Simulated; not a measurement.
## Zr4S8F: single-point calculation

System: Zr4S8F (defect cell, 13 atoms in the cell).
Method: DFT PBE+D3(BJ), scalar-relativistic, plane waves, PAW, PAW set soft_1, no spin polarisation.

The structure derives from an entry of the Crystallography Open Database. Figures and captions count atoms from 1; the log counts them from 0 in places.

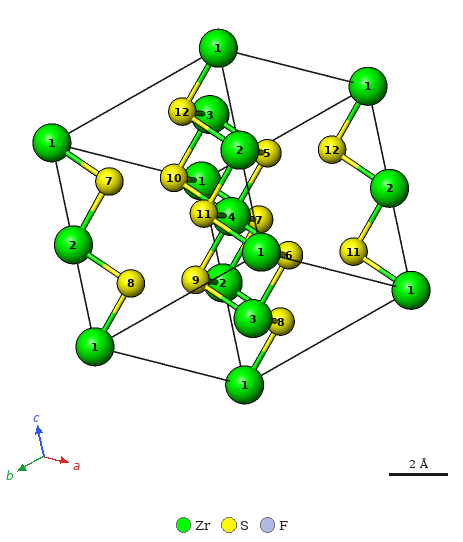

The structure as given in the input (ball-and-stick view of the cell of the calculation, seen at an oblique angle; atoms are numbered from 1 in the order of the input).

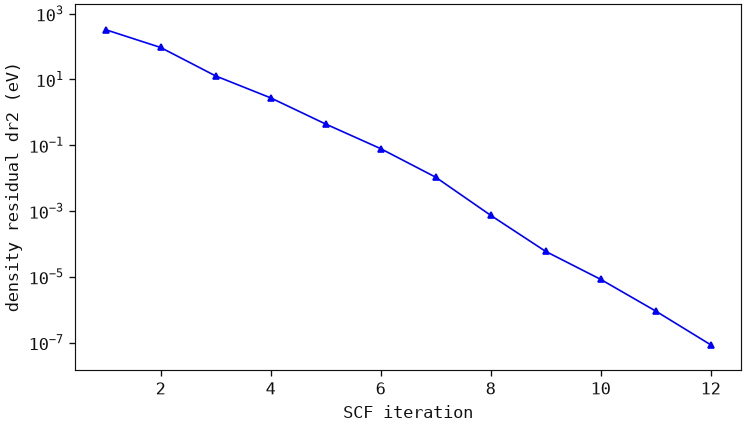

Convergence of the self-consistent field: density residual dr2 against the SCF iteration. The residual falls at every step.

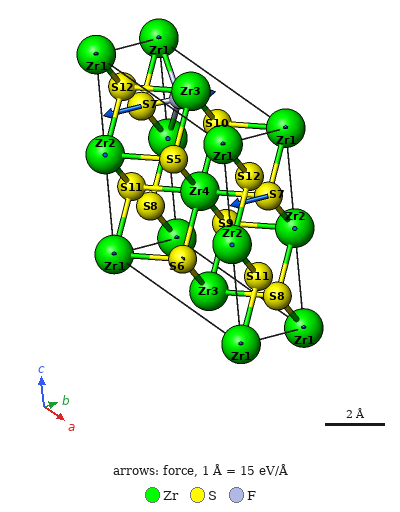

Forces on the atoms as blue arrows (ball-and-stick view of the cell of the calculation, seen at an oblique angle; atoms are numbered from 1 in the order of the input); the smallest are left out. The largest act on S7 (20.57 eV/Å); F13 (19.24 eV/Å). The geometry is not a stationary point of this energy.

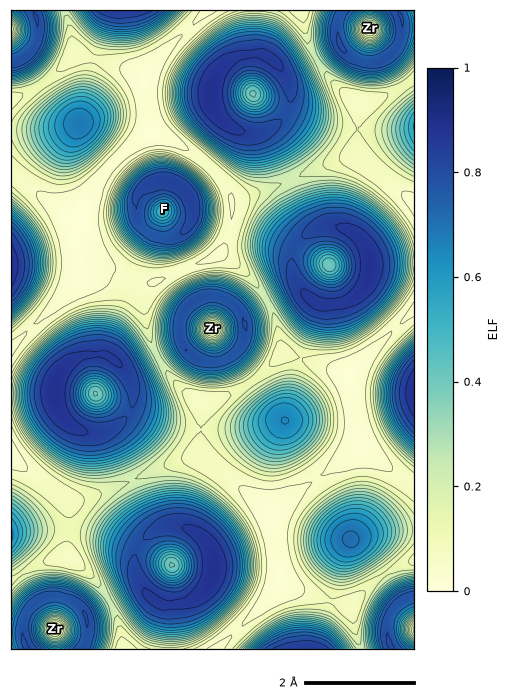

ELF on the (101) plane of the calculation cell. The section cuts through Zr and F sites. Zr–F (2.40 Å): the ELF is about 0.05 at the midpoint (no shared pair; the contact is polar). The strong features right at Zr lie inside the PAW spheres (semicore, d or f shells) and say nothing about bonding. The fields are those of the smooth PAW valence density.

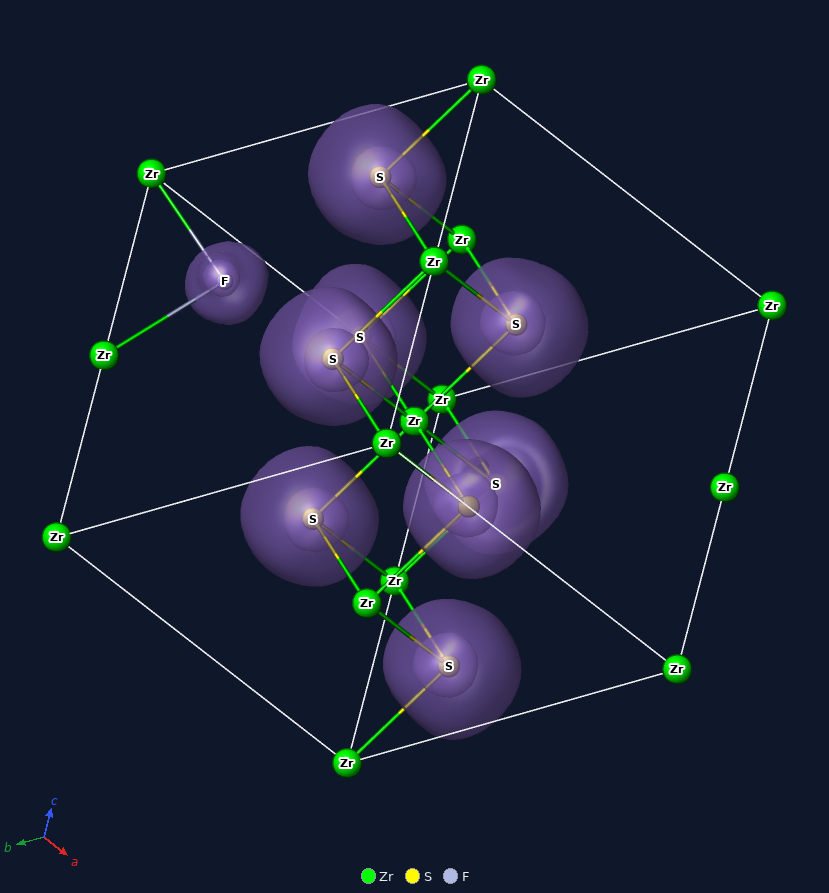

Isosurface of the ELF at 0.7 (purple), seen at an oblique angle. Core shells and regions of very low density are left out. Sticks mark near contacts. The outline is the calculation cell. Along the contacts the grid gives the following. S–F (1.34 Å): the ELF peaks at about 0.80 between the atoms (inside overlapping PAW spheres, so only a guide) (a polar covalent bond). Zr–F (2.40 Å): the ELF is about 0.05 at the midpoint; no shared pair; the contact is polar.

These pictures come from the run below.

## Input file
```yaml
crystal:
  lattice:
    - [1.817885338, 3.1486697677, 5.7218809648]
    - [1.817885338, 3.1486697677, -5.7218809648]
    - [-7.2715413519, 0.0, 0.0]
  atoms:
    - { symbol: Zr, position: [0.0, 0.0, 0.0] }
    - { symbol: Zr, position: [0.0, 0.0, 0.5] }
    - { symbol: Zr, position: [0.5, 0.5, 0.0] }
    - { symbol: Zr, position: [0.5, 0.5, 0.5] }
    - { symbol: S, position: [0.4609493721, 0.2057172946, 0.6666666667] }
    - { symbol: S, position: [0.4609493721, 0.2057172946, 0.1666666667] }
    - { symbol: S, position: [0.9609493721, 0.7057172946, 0.6666666667] }
    - { symbol: S, position: [0.9609493721, 0.7057172946, 0.1666666667] }
    - { symbol: S, position: [0.5390506279, 0.7942827054, 0.3333333333] }
    - { symbol: S, position: [0.5390506279, 0.7942827054, 0.8333333333] }
    - { symbol: S, position: [0.0390506279, 0.2942827054, 0.3333333333] }
    - { symbol: S, position: [0.0390506279, 0.2942827054, 0.8333333333] }
    - { symbol: F, position: [0.191000478, -0.1120476895, -0.2061430609] }
basis:
  ecutwfc: 420
kpoints:
  mp_grid: { grid: [4, 4, 4] }
hamiltonian:
  xc: pbe
  pseudopotentials: { kind: paw, paw: { folder: soft_1 } }
  dispersion: d3bj
scf:
  occupations: { method: gaussian, width: 0.05 }
output:
  forces: true
  stress: true
  eigenvalues: true
  write_density: true
  write_potential: true
  elf: true
  volumetric_format: npy
```

Command:
```bash
dft run input.yaml --threads 4 --pin off --max-ram 8192MiB --backend cpu --events-out ev --progress --plain --runs-dir out
```

## What the program printed
```
Engine: dft, x86_64-unknown-linux-gnu
Pseudopotentials: kind: paw
Pseudopotential: Zr, paw, valence charge 12, recommended cutoff 420 eV (normal), [file]
Pseudopotential: S, paw, valence charge 6, recommended cutoff 420 eV (normal), [file]
Pseudopotential: F, paw, valence charge 7, recommended cutoff 420 eV (normal), [file]
Functional definition: PBE
  parameter kappa = 0.804
  parameter beta = 0.06672455060314922
  exchange = pbe_x(kappa = kappa, mu = beta*pi^2/3)
  correlation = pbe_c(beta = beta)
Crystal: 13 atoms, lattice volume = 262.013 Å³
Basis set: ecut = 420 eV, 5103 PW (Γ), exchange–correlation on 96×96×100 points (8 copies of the dense FFT grid, shifted against one another)
Bands: 65, of which v1, the nominal top of the filled ones, is band 52 counted from 1 (51 counted from 0)
Symmetry: 1 space group operations
Space group: P1 (ITA 1), of the structure as read, at distance tolerance 6.4e-5 Å
k-points: 36 of 64 (time reversal used)
Non-local potential: Zr, projectors of the file, l = 0: 3, l = 1: 2, l = 2: 2, l = 3: 1
Non-local potential: S, projectors of the file, l = 0: 2, l = 1: 2, l = 2: 1
Non-local potential: F, projectors of the file, l = 0: 2, l = 1: 2, l = 2: 1
PAW form: soft (Blöchl's): semilocal exchange-correlation on the pseudo side does not see the compensation charge
PAW one-centre angular grid: Zr, 590 points (default); XC on 64 Gauss nodes
PAW one-centre angular grid: S, 110 points (default); XC on 64 Gauss nodes
PAW one-centre angular grid: F, 110 points (default); XC on 64 Gauss nodes
Initial density: superposition of atomic densities (chi_scale 0.1, normalization cell, long waves kept (reshape's long-wave potential 0.11 eV rms))
Initial wavefunctions: pseudopotential atomic-orbital guess
Functional: x = pbe(κ = 0.804, μ = 0.2195149727645171), c = pbe(β = 0.06672455060314922)
SCF iter   1: F=—  HF=-24817.682327 eV  |F-HF|=—  |Δ(HF+E_count)|=         —  Δρ=2.48e-1  dr2=3.26e2  ethr=3.10e-3  ⟨swp⟩=8.2  Hψ=11956  notcnv=0  defer=1
preconditioner: auto → Kerker (q_TF=auto, 2.335 Å⁻¹)  [metal: Δε(μ)=0.009 eV  Ē_g=7.370 eV  σ=0.050 eV  W_gap=0.10  n_scr=58 (ndim 8)  ℏωp=19.3 eV  f_vac=0.000  D(μ)=14.47/eV (n_scr^D=148)]
SCF iter   2: F=—  HF=-24791.925095 eV  |F-HF|=—  |Δ(HF+E_count)|=    2.58e1  Δρ=9.92e-2  dr2=9.38e1  ethr=3.10e-3  ⟨swp⟩=6.1  Hψ=7775  notcnv=0  defer=144
SCF iter   3: F=—  HF=-24779.346499 eV  |F-HF|=—  |Δ(HF+E_count)|=    1.26e1  Δρ=3.67e-2  dr2=1.28e1  ethr=3.10e-3  ⟨swp⟩=6.3  Hψ=7082  notcnv=0  defer=213
SCF iter   4: F=—  HF=-24776.608080 eV  |F-HF|=—  |Δ(HF+E_count)|=    2.74e0  Δρ=2.00e-2  dr2=2.76e0  ethr=3.10e-3  ⟨swp⟩=5.2  Hψ=5349  notcnv=0  defer=261
SCF iter   5: F=—  HF=-24776.078107 eV  |F-HF|=—  |Δ(HF+E_count)|=   5.30e-1  Δρ=9.09e-3  dr2=4.42e-1  ethr=2.68e-3  ⟨swp⟩=4.5  Hψ=4390  notcnv=0  defer=237
SCF iter   6: F=—  HF=-24775.999730 eV  |F-HF|=—  |Δ(HF+E_count)|=   7.84e-2  Δρ=4.07e-3  dr2=7.88e-2  ethr=4.29e-4  ⟨swp⟩=4.3  Hψ=4229  notcnv=0  defer=240
SCF iter   7: F=—  HF=-24775.985689 eV  |F-HF|=—  |Δ(HF+E_count)|=   1.40e-2  Δρ=1.37e-3  dr2=1.07e-2  ethr=7.65e-5  ⟨swp⟩=2.8  Hψ=4111  notcnv=0  defer=238
SCF iter   8: F=—  HF=-24775.983364 eV  |F-HF|=—  |Δ(HF+E_count)|=   2.32e-3  Δρ=3.39e-4  dr2=7.42e-4  ethr=1.04e-5  ⟨swp⟩=2.2  Hψ=3407  notcnv=0  defer=237
SCF iter   9: F=—  HF=-24775.983377 eV  |F-HF|=—  |Δ(HF+E_count)|=   1.29e-5  Δρ=1.07e-4  dr2=5.93e-5  ethr=7.21e-7  ⟨swp⟩=2.3  Hψ=3841  notcnv=0  defer=236
SCF iter  10: F=—  HF=-24775.983244 eV  |F-HF|=—  |Δ(HF+E_count)|=   1.33e-4  Δρ=3.27e-5  dr2=8.37e-6  ethr=5.75e-8  ⟨swp⟩=2.0  Hψ=3302  notcnv=0  defer=236
SCF iter  11: F=—  HF=-24775.983248 eV  |F-HF|=—  |Δ(HF+E_count)|=   4.32e-6  Δρ=1.49e-5  dr2=9.12e-7  ethr=8.13e-9  ⟨swp⟩=2.1  Hψ=3340  notcnv=0  defer=236
SCF iter  12: F=-24775.983249 eV  HF=-24775.983249 eV  |F-HF|=4.26e-8  |Δ(HF+E_count)|=   3.85e-7  Δρ=4.21e-6  dr2=8.59e-8  ethr=9.71e-11  ⟨swp⟩=22.6  Hψ=26074  notcnv=0
SCF 1 converged in 12 iterations: F = -24775.983249 eV  dr2 = 8.59e-8
  greatest PAW one-centre occupation: 0.997 electrons in one spin orbital (limit 2), on the Zr atom at site 2 (counted from 0), in its partial waves of l = 0
SCF converged after 12 iterations
Free energy (F): -24775.983249 eV
Harris-Foulkes:  -24775.983249 eV  (|F-HF|=4.26e-8)
Internal energy: -24775.969509 eV  (E = F + TS)
E sigma→0 (E₀):  -24775.976379 eV
Entropy (-TS):   -0.013739 eV (-1.057 meV/atom)
Fermi energy:    9.177771 eV
--- Per-component energies (eV) ---
  E_band       = -628.001456
  E_kinetic    = 2328.411991
  E_local      = -5605.980064  (includes V_loc(G=0)·N_el)
  E_nonlocal   = 659.520573
  E_hartree    = 2009.884063
  E_xc         = -1414.396300
  E_vxc        = -1501.130808  (∫ρ·V_xc dr)
  E_paw        = -16929.888813  (= ΣΔE_a)
  E_vpaw       = -528.591923  (= ΣTr[D̂ρ^β])
  E_aug_tail   = 0.000620  (compensation charges beyond the density's cutoff)
  E_ewald      = -5818.992858
  E_disp       = -4.528721  (pairwise vdW)
  E_smearing   = -0.013739  (= −TS)
  E_closure    = 0.000000  (closes the sum)
  Σ components = -24775.983249   (vs F -24775.983249, Δ=0.00e0)
--- Forces (eV/Å), atoms counted from 1 ---
  atom   1  Zr    -1.28790522     0.21033863    -1.17929390
  atom   2  Zr     1.27724417     0.03278992    -1.06156157
  atom   3  Zr    -0.06473854     0.25641938    -0.02960892
  atom   4  Zr    -0.03397722    -0.45515165    -0.51785299
  atom   5  S      0.41578779     0.28424150     0.01902803
  atom   6  S     -1.04915899     1.17318625    -0.12984451
  atom   7  S      3.27375800   -20.09534198    -2.90956352
  atom   8  S      0.09709045     0.03717709     0.14529208
  atom   9  S     -0.01801165     0.03126521    -0.07589376
  atom  10  S      0.01262342     0.21703257     0.46321696
  atom  11  S      0.09207632     0.11372361     0.04845742
  atom  12  S      0.00792649    -0.14097766     0.08779809
  atom  13  F     -2.72274754    18.33532757     5.14008514
  max |Σ_I F_I| component: 2.59e-4 eV/Å
--- Stress (GPa, compression-positive) ---
        2.913969      -2.948089      -0.309753
       -2.948089      17.113203       3.314273
       -0.309753       3.314274       4.636207
  P = ⅓ Tr σ = 8.2211 GPa (82.211 kbar)
--- Band table (eV; the first three rows and the last of 36) ---
  k-point 0: bands = ["-40.8435", "-40.7716", "-40.7016", "-40.6730", "-23.2891", "-19.0424", "-19.0019", "-18.9426", "-18.9238", "-18.8571", "-18.8023", "-18.7593", "-18.7408", "-18.7120", "-18.7014", "-18.6624", "-18.6462", "-6.3557", "-4.6670", "-3.7838", "-3.7178", "-3.5552", "-3.3069", "-3.1484", "-3.0830", "-2.4633", "-2.4202", "-0.9575", "3.4952", "3.6339", "3.6593", "3.9274", "4.7872", "4.9317", "5.1416", "5.2509", "5.3664", "5.4574", "5.4841", "5.6573", "5.6991", "5.9410", "6.1651", "6.2919", "6.8339", "7.2271", "7.2704", "7.3443", "7.7080", "7.9329", "8.1401", "8.8165", "9.1486", "9.2541", "9.6097", "9.7558", "10.0682", "10.4105", "11.4256", "11.4401", "11.4973", "11.7180", "11.8022", "11.8696", "12.6703"]
  k-point 1: bands = ["-40.8431", "-40.7717", "-40.7013", "-40.6735", "-23.2888", "-19.0263", "-18.9879", "-18.9235", "-18.9081", "-18.8545", "-18.8087", "-18.7745", "-18.7412", "-18.7138", "-18.7048", "-18.6848", "-18.6692", "-6.3590", "-4.5069", "-3.7851", "-3.6843", "-3.5681", "-3.3477", "-3.2479", "-3.1496", "-2.4875", "-2.4200", "-0.9906", "3.7514", "3.8611", "3.9452", "4.2394", "4.6071", "4.8538", "4.9497", "5.1319", "5.3851", "5.4777", "5.5544", "5.6512", "5.7797", "6.0244", "6.1956", "6.5225", "6.5894", "6.7680", "6.9766", "7.0478", "7.1736", "7.4428", "8.0292", "9.2060", "9.3007", "9.4659", "9.7176", "9.9386", "10.2792", "10.6347", "11.1775", "11.2614", "11.3470", "11.5975", "11.6360", "11.6960", "12.5337"]
  k-point 2: bands = ["-40.8428", "-40.7718", "-40.7010", "-40.6741", "-23.2885", "-19.0130", "-18.9649", "-18.9163", "-18.8706", "-18.8426", "-18.8243", "-18.7927", "-18.7450", "-18.7351", "-18.7106", "-18.6962", "-18.6912", "-6.3619", "-4.1705", "-4.0617", "-3.5723", "-3.5137", "-3.4146", "-3.3087", "-3.2759", "-2.5100", "-2.4211", "-1.0201", "4.1856", "4.2304", "4.2821", "4.3052", "4.5863", "4.8095", "4.9371", "5.0986", "5.4098", "5.5497", "5.6179", "5.6827", "5.7126", "5.7647", "5.8340", "6.2727", "6.3144", "6.4916", "6.7846", "6.9403", "7.0931", "7.4168", "7.5744", "9.2423", "9.4719", "9.7171", "10.1170", "10.2414", "10.6115", "10.6932", "10.8246", "10.8966", "11.1201", "11.1968", "11.5945", "11.6542", "12.7712"]
  k-point 35: bands = ["-40.8428", "-40.7718", "-40.7010", "-40.6741", "-23.2887", "-19.0130", "-18.9647", "-18.9166", "-18.8708", "-18.8428", "-18.8243", "-18.7928", "-18.7450", "-18.7350", "-18.7106", "-18.6963", "-18.6911", "-6.3526", "-3.9845", "-3.8857", "-3.6605", "-3.5617", "-3.4644", "-3.4372", "-3.3952", "-2.4848", "-2.3892", "-1.1217", "4.2498", "4.2745", "4.3482", "4.5365", "4.7527", "4.8877", "5.0082", "5.1561", "5.1987", "5.3175", "5.5150", "5.6479", "5.7409", "5.8252", "5.9178", "6.0636", "6.0867", "6.4617", "6.8076", "7.0557", "7.1053", "7.1415", "7.6224", "9.2178", "9.4965", "9.7757", "10.0892", "10.1862", "10.8869", "10.9687", "11.0079", "11.1147", "11.3658", "11.3884", "11.5576", "11.6088", "12.4086"]
```

## Key numbers

```json
{"quantity": "outcome", "value": "converged"}
{"quantity": "electrons treated", "value": "103"}
{"quantity": "free energy", "value": "−24775.9832 eV"}
{"quantity": "Fermi energy", "value": "9.178 eV"}
{"quantity": "gap on the k-point mesh", "value": "none (metallic)"}
{"quantity": "pressure", "value": "8.22 GPa"}
{"quantity": "largest force (length of the vector)", "value": "20.567 eV/Å"}
{"quantity": "hardware", "value": "4 threads of Intel Xeon @ 2.50GHz (Skylake/Cascade Lake), 64 GiB of memory available, shared host"}
{"quantity": "wall time", "value": "23 s (CPU time 90 s)"}
{"quantity": "peak memory", "value": "0.97 GiB"}
```

The cell holds an odd number of electrons but the run has no spin polarisation, so it comes out as a metal.
